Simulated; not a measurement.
System: rocksalt NaCl, space group Fm-3m (No. 225), 2 atoms in the primitive cell, in a cell relaxed beforehand; cubic a = 5.602 Å. Here equal engineering shears of ±0.5 % are applied in xy, yz and zx, and the atoms are carried along without relaxing. Method: PBEsol, built-in PAW set, no spin polarisation, no spin-orbit coupling, 8×8×8 k mesh, 420 eV cutoff, fixed occupations.

Unstrained, the conduction levels that are followed lie 5.01 eV (Γ) and 7.10 eV (L) above the valence top at Γ.

### How will the band edges respond?

For each 1 % of strain: 0 meV at Γ, +35 meV at L [111] and −12 meV at L [1−1−1]/[1−11]/[11−1]. For the L levels, with εxy half the engineering shear γ, E[111] − E[others] = (8/3) Ξu εxy = (4/3) Ξu γ. The splitting is +47 meV for γ = 1 %, so Ξu = 3.5 eV. The threefold valence top splits at 57 meV for each 1 % of strain; at positive shear the single level lies below the pair.

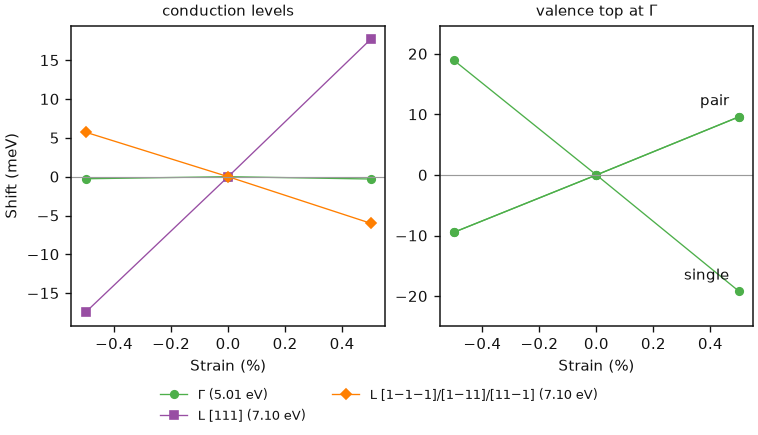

Shifts of the lowest conduction level at the points named, against the centre of the valence top at Γ (unstrained energies in the legend), and the splitting of that top about its centre. Directions are on the cubic axes.

The PAW data sets were made with another functional. LDA, GGA and most meta-GGA functionals understate gaps. Spin-orbit coupling, left out here, splits this threefold top even without strain.

Run times: 3 timed runs behind this (inputs of 2 atoms) needed 1.5 to 2.8 s of wall time each, on one thread of Arm Neoverse V1. Launch command: `dft run input.yaml --threads 1 --pin off --max-ram 3072MiB --backend cpu --events-out ev --progress --plain --runs-dir out`. The hosts were shared, so the times are rough. The program was a development build.
